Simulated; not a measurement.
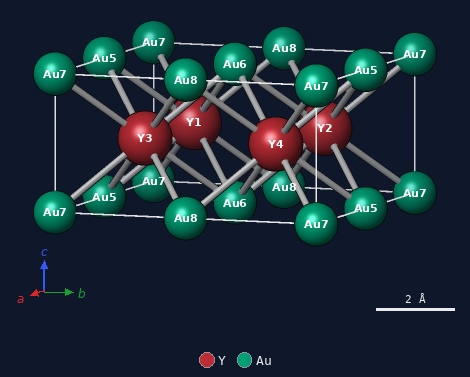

**Figure 1.** The structure as given in the input (ball-and-stick view of the cell of the calculation, seen slightly off an axis; atoms are numbered from 1 in the order of the input). An atom can appear more than once, as a periodic image.

# Run report: YAu, single-point calculation

YAu (Pm-3m, 8 atoms in the cell), computed with DFT PBE, scalar-relativistic, plane waves, PAW, no spin polarisation.

The structure derives from an entry of the Crystallography Open Database. It belongs to a series of runs on one base structure; here: the host in the larger cell, on the changed cell's mesh. Figures and captions count atoms from 1; the log counts them from 0 in places.

## Input
```yaml
crystal:
  lattice:
    - [7.2166571719, 0.0, 0.0]
    - [0.0, 7.2166571719, 0.0]
    - [0.0, 0.0, 3.6083285859]
  atoms:
    - { symbol: "Y", position: [0.25, 0.25, 0.5] }
    - { symbol: "Y", position: [0.25, 0.75, 0.5] }
    - { symbol: "Y", position: [0.75, 0.25, 0.5] }
    - { symbol: "Y", position: [0.75, 0.75, 0.5] }
    - { symbol: Au, position: [0.5, 0.0, 0.0] }
    - { symbol: Au, position: [0.5, 0.5, 0.0] }
    - { symbol: Au, position: [0.0, 0.0, 0.0] }
    - { symbol: Au, position: [0.0, 0.5, 0.0] }
basis:
  ecutwfc: 420
kpoints:
  mp_grid: { grid: [4, 4, 8] }
hamiltonian:
  xc: pbe
scf:
  occupations: { method: gaussian, width: 0.1 }
output:
  forces: true
  stress: true
  eigenvalues: true
```

Hardware: 2 threads of Intel Xeon @ 2.80GHz (Skylake/Cascade Lake), 24 GiB of memory available, shared host.

Command:
```bash
dft run input.yaml --threads 2 --pin off --max-ram 5120MiB --backend cpu --events-out ev --progress --plain --runs-dir out
```

## What the program printed
```
Engine: dft, x86_64-unknown-linux-gnu
Pseudopotentials: kind: paw
Pseudopotential: Y, paw, valence charge 11, recommended cutoff 420 eV (normal), Y.paw
Pseudopotential: Au, paw, valence charge 19, recommended cutoff 420 eV (normal), Au.paw
Functional definition: PBE
  parameter kappa = 0.804
  parameter beta = 0.06672455060314922
  exchange = pbe_x(kappa = kappa, mu = beta*pi^2/3)
  correlation = pbe_c(beta = beta)
Crystal: 8 atoms, lattice volume = 187.922 Å³
Basis set: ecut = 420 eV, 3645 PW (Γ), exchange–correlation on 100×100×50 points (8 copies of the dense FFT grid, shifted against one another)
Bands: 72, of which v1, the nominal top of the filled ones, is band 60 counted from 1 (59 counted from 0)
Symmetry: 64 space group operations
Space group: Pm-3m (ITA 221), of the structure as read, at distance tolerance 5.7e-5 Å
k-points: 30 of 128
Non-local potential: Y, projectors of the file, l = 0: 3, l = 1: 2, l = 2: 2, l = 3: 1
Non-local potential: Au, projectors of the file, l = 0: 3, l = 1: 2, l = 2: 2, l = 3: 1
PAW form: soft (Blöchl's): semilocal exchange-correlation on the pseudo side does not see the compensation charge
PAW one-centre angular grid: Y, 590 points (default); XC on 64 Gauss nodes
PAW one-centre angular grid: Au, 590 points (default); XC on 64 Gauss nodes
Initial density: superposition of atomic densities (neutral atoms: chi_scale 0, normalization atom), corrected by the library's trained network
Initial wavefunctions: pseudopotential atomic-orbital guess
Functional: x = pbe(κ = 0.804, μ = 0.2195149727645171), c = pbe(β = 0.06672455060314922)
SCF iter   1: F=—  HF=-67999.010055 eV  |F-HF|=—  |Δ(HF+E_count)|=         —  Δρ=1.89e-3  dr2=7.34e-3  ethr=1.77e-3  ⟨swp⟩=5.4  Hψ=6731  notcnv=0  defer=2
preconditioner: auto → Kerker (q_TF=auto, 2.532 Å⁻¹)  [metal: Δε(μ)=0.093 eV  Ē_g=11.463 eV  σ=0.100 eV  W_gap=0.47  n_scr=50 (ndim 8)  ℏωp=24.2 eV  f_vac=0.000  D(μ)=8.12/eV (n_scr^D=78)]
SCF iter   2: F=—  HF=-67999.015127 eV  |F-HF|=—  |Δ(HF+E_count)|=   5.07e-3  Δρ=1.09e-3  dr2=2.80e-3  ethr=6.12e-6  ⟨swp⟩=3.0  Hψ=4450  notcnv=0  defer=2
SCF iter   3: F=—  HF=-67999.014542 eV  |F-HF|=—  |Δ(HF+E_count)|=   5.85e-4  Δρ=3.13e-4  dr2=2.33e-4  ethr=2.34e-6  ⟨swp⟩=2.5  Hψ=3093  notcnv=0  defer=2
SCF iter   4: F=—  HF=-67999.014494 eV  |F-HF|=—  |Δ(HF+E_count)|=   4.74e-5  Δρ=7.24e-5  dr2=5.19e-6  ethr=1.94e-7  ⟨swp⟩=2.0  Hψ=2898  notcnv=0  defer=2
SCF iter   5: F=—  HF=-67999.014491 eV  |F-HF|=—  |Δ(HF+E_count)|=   2.85e-6  Δρ=1.46e-5  dr2=4.64e-7  ethr=4.33e-9  ⟨swp⟩=2.0  Hψ=3054  notcnv=0  defer=2
SCF iter   6: F=-67999.014491 eV  HF=-67999.014491 eV  |F-HF|=6.04e-9  |Δ(HF+E_count)|=   4.37e-8  Δρ=3.17e-6  dr2=1.15e-8  ethr=8.33e-11  ⟨swp⟩=8.4  Hψ=8000  notcnv=0
SCF 1 converged in 6 iterations: F = -67999.014491 eV  dr2 = 1.15e-8
  greatest PAW one-centre occupation: 1.000 electrons in one spin orbital (limit 2), on the Au atom at site 7 (counted from 0), in its partial waves of l = 0
SCF converged after 6 iterations
Free energy (F): -67999.014491 eV
Harris-Foulkes:  -67999.014491 eV  (|F-HF|=6.04e-9)
Internal energy: -67998.973855 eV  (E = F + TS)
E sigma→0 (E₀):  -67998.994173 eV
Entropy (-TS):   -0.040636 eV (-5.080 meV/atom)
Fermi energy:    14.585358 eV
--- Per-component energies (eV) ---
  E_band       = -1621.758496
  E_kinetic    = 3636.325427
  E_local      = -11404.785584  (includes V_loc(G=0)·N_el)
  E_nonlocal   = 481.924743
  E_hartree    = 4610.727663
  E_xc         = -1610.529964
  E_vxc        = -1903.787411  (∫ρ·V_xc dr)
  E_paw        = -50122.125709  (= ΣΔE_a)
  E_vpaw       = -1652.892657  (= ΣTr[D̂ρ^β])
  E_aug_tail   = 0.005554  (compensation charges beyond the density's cutoff)
  E_ewald      = -13590.515984
  E_smearing   = -0.040636  (= −TS)
  E_closure    = 0.000000  (closes the sum)
  Σ components = -67999.014491   (vs F -67999.014491, Δ=0.00e0)
--- Forces (eV/Å), atoms counted from 1 ---
  atom   1  Y      0.00000000    -0.00000000     0.00000000
  atom   2  Y      0.00000000    -0.00000000     0.00000000
  atom   3  Y      0.00000000     0.00000000     0.00000000
  atom   4  Y      0.00000000     0.00000000     0.00000000
  atom   5  Au    -0.00000000    -0.00000000    -0.00000000
  atom   6  Au     0.00000000    -0.00000000    -0.00000000
  atom   7  Au    -0.00000000    -0.00000000    -0.00000000
  atom   8  Au    -0.00000000    -0.00000000    -0.00000000
  max |Σ_I F_I| component: 8.02e-27 eV/Å
--- Stress (GPa, compression-positive) ---
       -0.346323      -0.000000      -0.000000
       -0.000000      -0.346323      -0.000000
       -0.000000      -0.000000      -0.346289
  P = ⅓ Tr σ = -0.3463 GPa (-3.463 kbar)
--- Band table (eV; the first three rows and the last of 30) ---
  k-point 0: bands = ["-91.5817", "-91.5816", "-91.5816", "-91.5816", "-42.9878", "-42.9878", "-42.9872", "-42.9872", "-42.9815", "-42.9815", "-42.9815", "-42.9811", "-42.9811", "-42.9811", "-42.9811", "-42.9806", "-28.6753", "-28.6535", "-28.6535", "-28.6346", "-8.8444", "-8.8444", "-8.7865", "-8.7865", "-8.5319", "-8.5319", "-8.5319", "-8.5116", "-8.5116", "-8.5116", "-8.5116", "-8.4799", "7.0903", "8.7777", "8.9235", "8.9794", "8.9794", "9.1030", "9.1030", "9.3939", "9.3939", "9.6119", "9.6119", "9.9559", "9.9559", "9.9559", "9.9559", "10.1184", "10.1184", "10.1184", "10.2687", "10.2687", "10.7713", "11.2202", "11.2202", "11.5006", "11.5006", "11.7158", "14.5085", "14.5085", "14.6390", "14.6390", "15.3311", "15.3311", "15.8075", "15.8169", "15.8169", "15.8169", "15.8169", "18.0348", "18.0348", "18.2471"]
  k-point 1: bands = ["-91.5817", "-91.5816", "-91.5816", "-91.5816", "-42.9877", "-42.9877", "-42.9872", "-42.9872", "-42.9825", "-42.9820", "-42.9820", "-42.9815", "-42.9815", "-42.9815", "-42.9810", "-42.9810", "-28.6721", "-28.6508", "-28.6508", "-28.6317", "-8.8359", "-8.8359", "-8.7830", "-8.7830", "-8.5790", "-8.5529", "-8.5529", "-8.5289", "-8.5289", "-8.5224", "-8.5070", "-8.5070", "7.3339", "9.0045", "9.0229", "9.0341", "9.1017", "9.1248", "9.1248", "9.4979", "9.4979", "9.5992", "9.5992", "9.6931", "9.6931", "9.9044", "9.9044", "10.0929", "10.0929", "10.1397", "10.1555", "10.1555", "10.7752", "11.4635", "11.4635", "11.6895", "11.6895", "11.7566", "14.2596", "14.2596", "14.7691", "14.7691", "15.2161", "15.2990", "15.7881", "15.7881", "16.1029", "16.1029", "16.1048", "17.7944", "17.7944", "18.2087"]
  k-point 2: bands = ["-91.5817", "-91.5816", "-91.5816", "-91.5815", "-42.9875", "-42.9875", "-42.9870", "-42.9870", "-42.9847", "-42.9842", "-42.9842", "-42.9837", "-42.9813", "-42.9813", "-42.9809", "-42.9809", "-28.6644", "-28.6441", "-28.6441", "-28.6247", "-8.8155", "-8.8155", "-8.7746", "-8.7746", "-8.6909", "-8.6511", "-8.6511", "-8.6235", "-8.5218", "-8.5218", "-8.4958", "-8.4958", "8.0023", "9.0059", "9.0059", "9.1738", "9.2528", "9.2993", "9.2993", "9.4417", "9.5740", "9.5740", "9.6366", "9.7816", "9.7816", "9.9101", "9.9101", "9.9717", "9.9717", "10.0337", "10.0337", "10.1921", "10.7847", "11.4198", "11.4198", "11.8953", "12.6975", "12.6975", "13.5622", "13.5622", "14.6438", "14.9315", "15.3968", "15.3968", "15.5680", "15.5680", "16.7404", "16.7404", "16.8231", "16.8231", "17.0014", "17.7434"]
  k-point 29: bands = ["-91.5816", "-91.5816", "-91.5816", "-91.5816", "-42.9873", "-42.9873", "-42.9873", "-42.9873", "-42.9839", "-42.9839", "-42.9839", "-42.9839", "-42.9839", "-42.9839", "-42.9839", "-42.9839", "-28.6344", "-28.6344", "-28.6344", "-28.6344", "-8.7951", "-8.7951", "-8.7951", "-8.7951", "-8.6385", "-8.6385", "-8.6385", "-8.6385", "-8.6361", "-8.6361", "-8.6361", "-8.6361", "9.3078", "9.3078", "9.3078", "9.3078", "9.5863", "9.5863", "9.5863", "9.5863", "9.6814", "9.6814", "9.6814", "9.6814", "9.8381", "9.8381", "9.8381", "9.8381", "9.9345", "9.9345", "9.9345", "9.9345", "11.4326", "11.4326", "11.4326", "11.4326", "13.0769", "13.0769", "13.0769", "13.0769", "14.6114", "14.6114", "14.6114", "14.6114", "16.3576", "16.3576", "16.3576", "16.3576", "17.7850", "17.7850", "17.7850", "17.7850"]
```

## Summary

```csv
quantity,value
outcome,converged
space group (tolerance 0.01 Å),Pm-3m (221)
electrons treated,120
free energy,−67999.0145 eV
Fermi energy,14.585 eV
gap on the k-point mesh,none (metallic)
pressure,−0.35 GPa
largest force (length of the vector),under 0.001 eV/Å
wall time,7.6 s (CPU time 15 s)
peak memory,0.7 GiB
```

Spin–orbit coupling is left out, which matters for Au.
